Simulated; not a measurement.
# Optical spectrum of RaF2, level by level

Settings are changed, step by step, from a base run on RaF2. The cell comes from an older database entry, whose edges can differ from later determinations, mostly by under a per cent.

Method: DFT, PBE, plane-wave PAW, default files, scalar-relativistic, independent-particle optical response without local fields.

The database entry behind the starting cell is an old determination (1936), so it need not match the best structure at ambient conditions.

## (1) The structure

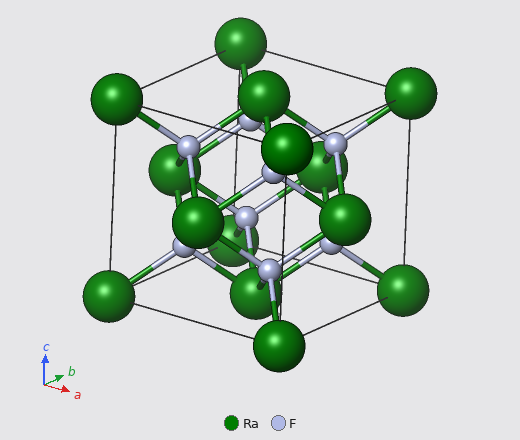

The cell as given, from a free direction (radium dark green, fluorine light blue). This picture shows the conventional cell, with its axes. Some periodic images of atoms are drawn too.

## (2) Spectrum

The spectrum is a sum over vertical transitions between filled and empty bands at the fixed density, so many empty bands are needed.

input.yaml

```yaml
crystal:
  lattice:
    - [0.0, 3.184, 3.184]
    - [3.184, 0.0, 3.184]
    - [3.184, 3.184, 0.0]
  atoms:
    - { symbol: Ra, position: [0.0, 0.0, 0.0] }
    - { symbol: F, position: [0.75, 0.75, 0.75] }
    - { symbol: F, position: [0.25, 0.25, 0.25] }
kpoints:
  mp_grid: { grid: [6, 6, 6] }
scf:
  occupations: { method: fixed }
hamiltonian:
  xc: pbe
  pseudopotentials: { kind: paw }
output:
  optics:
    e_range: [0, 40]
    de: 0.05
    sigma: 0.15
    nscf_kmesh: { grid: [8, 8, 8] }
    bands: auto
```

Started as:

```console
$ dft run input.yaml --threads 2 --pin off --max-ram 5120MiB --backend cpu --events-out ev --progress --plain --runs-dir out
```

Numbers of over 12 decimals in the logs are rounded to 6 here.

The program printed:

```text
[...]
Crystal: 3 atoms, lattice volume = 64.558 Å³
Basis set: ecut = 540 eV, 1837 PW (Γ)
Bands: 21, of which v1, the nominal top of the filled ones, is band 17 counted from 1 (16 counted from 0)
[...]
Space group: Fm-3m (ITA 225), of the structure as read, at distance tolerance 4.0e-5 Å
k-points: 16 of 216
[...]
preconditioner: auto → none  [insulator: Δε(μ)=2.566 eV  Ē_g=12.958 eV  n_scr=14 (ndim 8)  ℏωp=21.7 eV  f_vac=0.027  ε∞_Penn≈3.8]
[...]
SCF 1 converged in 11 iterations: F = -16980.713627 eV  dr2 = 1.85e-13
[...]
SCF converged after 11 iterations
Free energy (F): -16980.713627 eV
[...]
Fermi energy:    4.758310 eV
[...]
(head of the table of spectra)
# eps_inf(xx yy zz) = 2.601645 2.601645 2.601645
# eps_inf_bands = all
# eps_inf_summed_bands(xx yy zz) = 2.579847 2.579847 2.579847
# eps_inf_completed(xx yy zz) = 2.601645 2.601645 2.601645
# k_sum = mesh_cells
# eps2_relative_error = 0.0006
# eps_inf_relative_error = 0.0038
# f_sum_n_eff(xx yy zz) = 31.689499 31.689499 31.689499 of n_electrons = 34.000000
# f_sum_n_eff_momentum_only(xx yy zz) = 15.367291 15.367291 15.367291
# n_bands = 77
# n_bands_set_by = photon_energy
# valid_up_to_ev = 48.534437
# evaluated_top_ev = 112.100000
# all_electron_strengths = true
# band_completion = completed
# lanczos_steps = 6
# wanted_up_to_ev = 35.032416
# change_inside_cells = 0.0001 (estimated)
```

Run time: 36 s. Hardware: 2 threads of Arm Neoverse V2, shared host; peak memory 0.89 GiB.

This step gave:

| Item | Value |
| --- | --- |
| electronic dielectric constant ε∞, mean over x, y and z (by symmetry where fewer were run) | 2.602 |
| absorption onset, first axis (α over 10⁴ cm⁻¹, or the direct gap if that lies higher) | 6.234 eV |
| main peak of Im epsilon, first axis | 16.46 eV |
| centre of weight of the strongest loss peak in the window | 21.35 eV |
| least direct gap on the mesh | 6.234 eV |
| bands summed | 77 |
| spectra valid up to | 48.53 eV |
| program's estimate of the k-sum error in Im epsilon | 0.06 % |
| electrons in the f-sum | 31.69 |

The Im ε, any direction has structure finer than the step of the table below, so its rows give means over 2.5 eV, whole bins alone (the curve runs from 0 to 40 eV). Peaks (eV: height): 10.00: 4.00, 14.30: 3.55, 16.50: 3.99, 17.20: 3.18, 19.00: 2.68, 22.50: 1.18.

Im ε, any direction against photon energy; means over each step:

```tsv
photon energy (eV)	Im ε, any direction
2.5	0
5.0	0.00350
7.5	0.649
10.0	2.51
12.5	2.06
15.0	2.34
17.5	2.21
20.0	1.48
22.5	0.755
25.0	0.553
27.5	0.237
30.0	0.306
32.5	0.291
35.0	0.231
37.5	0.142
```

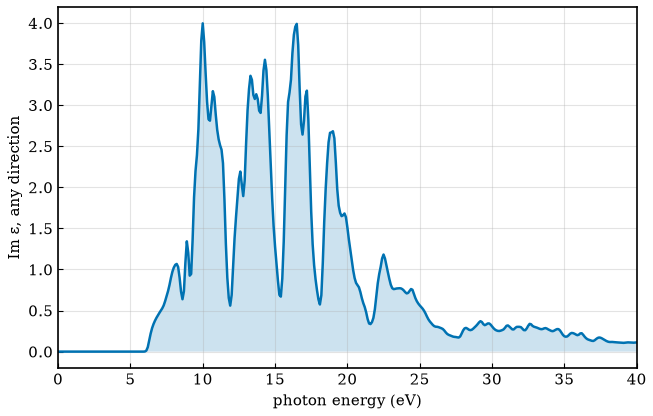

Im ε, any direction against photon energy.

## (3) Line width, 0.5 eV

The broadening is typed; it stands in for lifetimes and for the finite mesh, and it sets peak heights.

input.yaml: that of step 2 with these lines changed.

```diff
@@ -20,3 +20,3 @@
     de: 0.05
-    sigma: 0.15
+    sigma: 0.5
     nscf_kmesh: { grid: [8, 8, 8] }
```

The program printed:

```text
[...]
Crystal: 3 atoms, lattice volume = 64.558 Å³
Basis set: ecut = 540 eV, 1837 PW (Γ)
Bands: 21, of which v1, the nominal top of the filled ones, is band 17 counted from 1 (16 counted from 0)
[...]
k-points: 16 of 216
[...]
SCF 1 converged in 11 iterations: F = -16980.713627 eV  dr2 = 1.85e-13
[...]
SCF converged after 11 iterations
Free energy (F): -16980.713627 eV
[...]
Fermi energy:    4.758310 eV
[...]
(head of the table of spectra)
# eps_inf(xx yy zz) = 2.602715 2.602715 2.602715
# eps_inf_bands = all
# eps_inf_summed_bands(xx yy zz) = 2.582080 2.582080 2.582080
# eps_inf_completed(xx yy zz) = 2.602715 2.602715 2.602715
# k_sum = mesh_cells
# eps2_relative_error = 0.0008
# eps_inf_relative_error = 0.0038
# f_sum_n_eff(xx yy zz) = 31.898644 31.898644 31.898644 of n_electrons = 34.000000
# f_sum_n_eff_momentum_only(xx yy zz) = 15.445248 15.445248 15.445248
# n_bands = 79
# n_bands_set_by = photon_energy
# valid_up_to_ev = 49.836188
# evaluated_top_ev = 114.900000
# all_electron_strengths = true
# band_completion = completed
# lanczos_steps = 6
# wanted_up_to_ev = 35.032416
# change_inside_cells = 0.0001 (estimated)
```

Wall time 23 s (2 threads); peak memory 0.78 GiB.

Numbers from this step:

```
electronic dielectric constant ε∞, mean over x, y and z (by symmetry where fewer were run) : 2.603
main peak of Im epsilon, first axis                                                        : 16.43 eV
centre of weight of the strongest loss peak in the window                                  : 25.30 eV
bands summed                                                                               : 79
spectra valid up to                                                                        : 49.84 eV
program's estimate of the k-sum error in Im epsilon                                        : 0.08 %
electrons in the f-sum                                                                     : 31.90
```

The Im ε has structure finer than the step of the table below, so its rows give means over 2 eV, whole bins alone (the curve runs from 0 to 40 eV). Peaks (eV: height): base run 10.0: 4.00, 14.3: 3.55, 16.5: 3.99, 17.2: 3.18, 19.0: 2.68, 22.5: 1.18; line width, 0.5 eV 10.1: 3.23, 13.9: 3.12, 16.4: 3.43, 19.0: 2.30, 22.6: 0.981.

The runs together. Table of Im ε by photon energy; means over each step:

```tsv
photon energy (eV)	base run	line width, 0.5 eV
4	0	0
6	0.125	0.135
8	0.837	0.842
10	2.67	2.62
12	1.73	1.83
14	2.90	2.77
16	2.47	2.52
18	1.83	1.83
20	1.45	1.44
22	0.726	0.730
24	0.726	0.731
26	0.352	0.357
28	0.237	0.244
30	0.306	0.304
32	0.297	0.293
34	0.264	0.264
36	0.189	0.192
38	0.132	0.132
```

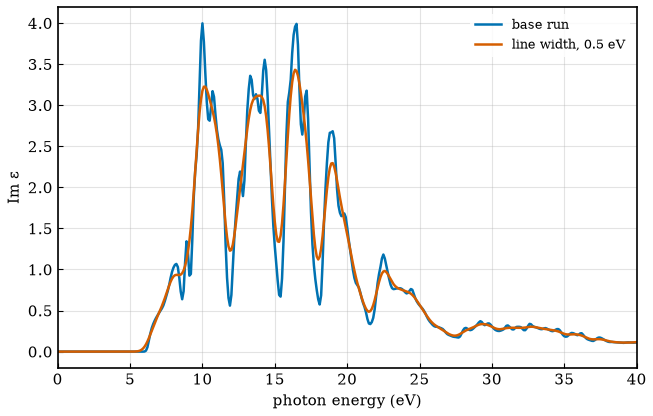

Im ε, plotted against photon energy.

ε∞ stays at 2.60, the least direct gap stays at 6.23 eV, the onset stays at 6.23 eV and the main peak goes from 16.5 to 16.4 eV, in 65 % of the base run's time.

## (4) Functional RPBE

Another local or semilocal functional on the same cell shows how much of the result is the choice of functional.

This step: DFT, RPBE, plane-wave PAW, default files, scalar-relativistic, independent-particle optical response without local fields.

input.yaml: that of step 3 with these lines changed.

```diff
@@ -14,3 +14,3 @@
 hamiltonian:
-  xc: pbe
+  xc: rpbe
   pseudopotentials: { kind: paw }
@@ -20,3 +20,3 @@
     de: 0.05
-    sigma: 0.5
+    sigma: 0.15
     nscf_kmesh: { grid: [8, 8, 8] }
```

The program printed:

```text
[...]
Crystal: 3 atoms, lattice volume = 64.558 Å³
Basis set: ecut = 540 eV, 1837 PW (Γ)
Bands: 21, of which v1, the nominal top of the filled ones, is band 17 counted from 1 (16 counted from 0)
[...]
k-points: 16 of 216
[...]
SCF 1 converged in 11 iterations: F = -17002.440204 eV  dr2 = 2.75e-13
[...]
SCF converged after 11 iterations
Free energy (F): -17002.440204 eV
[...]
Fermi energy:    4.940381 eV
[...]
(head of the table of spectra)
# eps_inf(xx yy zz) = 2.555907 2.555907 2.555907
# eps_inf_bands = all
# eps_inf_summed_bands(xx yy zz) = 2.534265 2.534265 2.534265
# eps_inf_completed(xx yy zz) = 2.555907 2.555907 2.555907
# k_sum = mesh_cells
# eps2_relative_error = 0.0006
# eps_inf_relative_error = 0.0038
# f_sum_n_eff(xx yy zz) = 31.724854 31.724854 31.724854 of n_electrons = 34.000000
# f_sum_n_eff_momentum_only(xx yy zz) = 15.358794 15.358794 15.358794
# n_bands = 77
# n_bands_set_by = photon_energy
# valid_up_to_ev = 48.759375
# evaluated_top_ev = 112.300000
# all_electron_strengths = true
# band_completion = completed
# lanczos_steps = 6
# wanted_up_to_ev = 35.032416
# change_inside_cells = 0.0001 (estimated)
```

Run time: 36 s. Hardware: 2 threads; peak memory 0.9 GiB; 70 s of CPU time.

Numbers from this step:

- electronic dielectric constant ε∞, mean over x, y and z (by symmetry where fewer were run): 2.556
- absorption onset, first axis (α over 10⁴ cm⁻¹, or the direct gap if that lies higher): 6.506 eV
- main peak of Im epsilon, first axis: 16.65 eV
- centre of weight of the strongest loss peak in the window: 21.49 eV
- least direct gap on the mesh: 6.506 eV
- bands summed: 77
- spectra valid up to: 48.76 eV
- program's estimate of the k-sum error in Im epsilon: 0.06 %
- electrons in the f-sum: 31.72

The Im ε has structure finer than the step of the table below, so its rows give means over 2 eV, whole bins alone (the curve runs from 0 to 40 eV). Peaks (eV: height): base run 10.0: 4.00, 14.3: 3.55, 16.5: 3.99, 17.2: 3.18, 19.0: 2.68, 22.5: 1.18; functional RPBE 10.1: 3.99, 13.4: 3.36, 14.6: 3.17, 16.7: 4.06, 17.4: 3.22, 19.0: 2.83, 22.7: 1.21.

The runs together. The Im ε by photon energy; means over each step:

```tsv
photon energy (eV)	base run	functional RPBE
4	0	0
6	0.125	0.0636
8	0.837	0.724
10	2.67	2.55
12	1.73	1.77
14	2.90	2.80
16	2.47	2.35
18	1.83	1.90
20	1.45	1.58
22	0.726	0.712
24	0.726	0.745
26	0.352	0.381
28	0.237	0.228
30	0.306	0.311
32	0.297	0.299
34	0.264	0.276
36	0.189	0.197
38	0.132	0.133
```

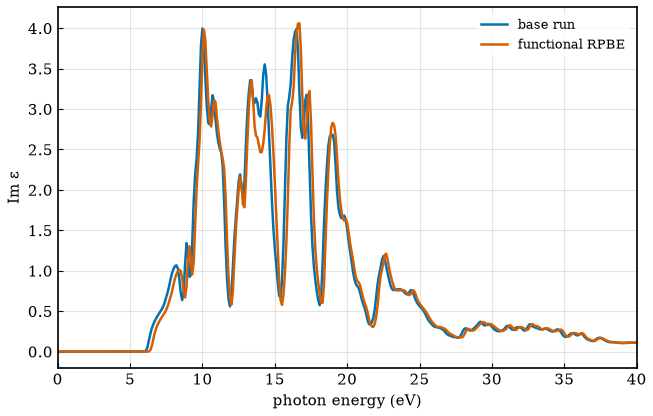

Im ε, plotted against photon energy.

ε∞ goes from 2.60 to 2.56, the least direct gap goes from 6.23 to 6.51 eV, the onset goes from 6.23 to 6.51 eV and the main peak goes from 16.5 to 16.7 eV, at about the same cost.

## (5) Functional PBEsol

The cell stays as it is, so only the potential changes with the functional.

This step: DFT, PBEsol, plane-wave PAW, default files, scalar-relativistic, independent-particle optical response without local fields.

input.yaml: that of step 4 with these lines changed.

```diff
@@ -14,3 +14,3 @@
 hamiltonian:
-  xc: rpbe
+  xc: pbesol
   pseudopotentials: { kind: paw }
```

The program printed:

```text
[...]
Crystal: 3 atoms, lattice volume = 64.558 Å³
Basis set: ecut = 540 eV, 1837 PW (Γ)
Bands: 21, of which v1, the nominal top of the filled ones, is band 17 counted from 1 (16 counted from 0)
[...]
k-points: 16 of 216
[...]
SCF 1 converged in 11 iterations: F = -16792.041653 eV  dr2 = 2.22e-13
[...]
SCF converged after 11 iterations
Free energy (F): -16792.041653 eV
[...]
Fermi energy:    4.637977 eV
[...]
(head of the table of spectra)
# eps_inf(xx yy zz) = 2.636077 2.636077 2.636077
# eps_inf_bands = all
# eps_inf_summed_bands(xx yy zz) = 2.614262 2.614262 2.614262
# eps_inf_completed(xx yy zz) = 2.636077 2.636077 2.636077
# k_sum = mesh_cells
# eps2_relative_error = 0.0006
# eps_inf_relative_error = 0.0038
# f_sum_n_eff(xx yy zz) = 31.702018 31.702018 31.702018 of n_electrons = 34.000000
# f_sum_n_eff_momentum_only(xx yy zz) = 15.406583 15.406583 15.406583
# n_bands = 77
# n_bands_set_by = photon_energy
# valid_up_to_ev = 48.434909
# evaluated_top_ev = 111.950000
# all_electron_strengths = true
# band_completion = completed
# lanczos_steps = 6
# wanted_up_to_ev = 35.032416
# change_inside_cells = 0.0001 (estimated)
```

Elapsed: 36 s, on 2 threads; peak memory 0.9 GiB.

Read-outs, printed or worked out from the files:

| Quantity | Value |
| --- | --- |
| electronic dielectric constant ε∞, mean over x, y and z (by symmetry where fewer were run) | 2.636 |
| absorption onset, first axis (α over 10⁴ cm⁻¹, or the direct gap if that lies higher) | 6.114 eV |
| main peak of Im epsilon, first axis | 16.35 eV |
| centre of weight of the strongest loss peak in the window | 21.26 eV |
| least direct gap on the mesh | 6.114 eV |
| spectra valid up to | 48.43 eV |
| electrons in the f-sum | 31.70 |

The runs together. Im ε against photon energy; read off at these points:

```tsv
photon energy (eV)	base run	functional PBEsol
4.0	0	0
6.0	0.00136	0.0179
8.0	1.02	1.08
10.0	4.00	3.78
12.0	0.690	1.00
13.3	3.36	3.44
14.0	2.91	3.05
14.3	3.55	3.53
16.0	3.15	3.23
16.4	3.96	4.02
16.5	3.99	3.73
17.2	3.18	2.90
18.0	0.635	0.582
20.0	1.51	1.43
22.0	0.671	0.823
24.0	0.723	0.724
26.0	0.311	0.299
28.0	0.258	0.271
30.0	0.307	0.288
32.0	0.298	0.273
34.0	0.260	0.252
36.0	0.206	0.217
38.0	0.122	0.117
40.0	0.112	-
```

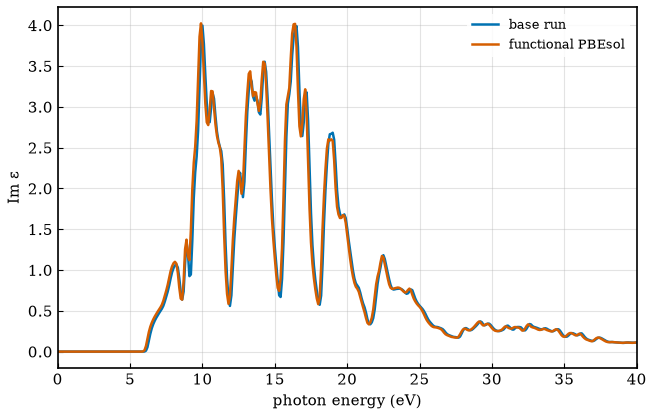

Im ε, plotted against photon energy.

ε∞ goes from 2.60 to 2.64, the least direct gap goes from 6.23 to 6.11 eV, the onset goes from 6.23 to 6.11 eV and the main peak goes from 16.5 to 16.4 eV, at about the same cost.

## (6) Bands of the ground state alone

Transitions reach only as high as the empty bands summed, and the bands left out also lower the static response.

This step: DFT, PBE, plane-wave PAW, default files, scalar-relativistic, independent-particle optical response without local fields.

input.yaml: that of step 5 with these lines changed.

```diff
@@ -13,4 +13,5 @@
   occupations: { method: fixed }
+  n_extra_bands: 7
 hamiltonian:
-  xc: pbesol
+  xc: pbe
   pseudopotentials: { kind: paw }
@@ -22,2 +23,2 @@
     nscf_kmesh: { grid: [8, 8, 8] }
-    bands: auto
+    bands: scf
```

The program printed:

```text
[...]
Crystal: 3 atoms, lattice volume = 64.558 Å³
Basis set: ecut = 540 eV, 1837 PW (Γ)
Bands: 24, of which v1, the nominal top of the filled ones, is band 17 counted from 1 (16 counted from 0)
[...]
k-points: 16 of 216
[...]
SCF 1 converged in 11 iterations: F = -16980.713627 eV  dr2 = 1.74e-13
[...]
SCF converged after 11 iterations
Free energy (F): -16980.713627 eV
[...]
Fermi energy:    4.758310 eV
[...]
(head of the table of spectra)
# eps_inf(xx yy zz) = 2.167860 2.167860 2.167860
# eps_inf_bands = summed_by_request
# eps_inf_summed_bands(xx yy zz) = 2.167860 2.167860 2.167860
# k_sum = mesh_cells
# eps2_relative_error = 0.0037
# eps_inf_relative_error = 0.0037
# f_sum_n_eff(xx yy zz) = 10.278682 10.278682 10.278682 of n_electrons = 34.000000
# f_sum_n_eff_momentum_only(xx yy zz) = 7.740418 7.740418 7.740418
# n_bands = 24
# valid_up_to_ev = 11.877916
# loss_band_truncation_warned_of = loss_summed_bands_xx loss_summed_bands_yy loss_summed_bands_zz
# evaluated_top_ev = 73.300000
# all_electron_strengths = true
```

Wall time 15 s (2 threads); peak memory 0.68 GiB; 30 s of CPU time.

Read-outs, printed or worked out from the files:

```
electronic dielectric constant ε∞, mean over x, y and z (by symmetry where fewer were run) : 2.168
absorption onset, first axis (α over 10⁴ cm⁻¹, or the direct gap if that lies higher)      : 6.234 eV
main peak of Im epsilon, first axis                                                        : 9.999 eV
least direct gap on the mesh                                                               : 6.234 eV
bands summed                                                                               : 24
spectra valid up to                                                                        : 11.88 eV
program's estimate of the k-sum error in Im epsilon                                        : 0.37 %
electrons in the f-sum                                                                     : 10.28
```

(Part 1 of 2 ends here.)

[Logs are printed without paths, hosts, clocks, repeated set-up lines and the standing remarks that a program may print on its own settings, such as how far it seeks lower states.]

[Hosts, paths, dates, database ids (printed as entryN), source tags and the programs' standing remarks are cut or masked in the printed files.]
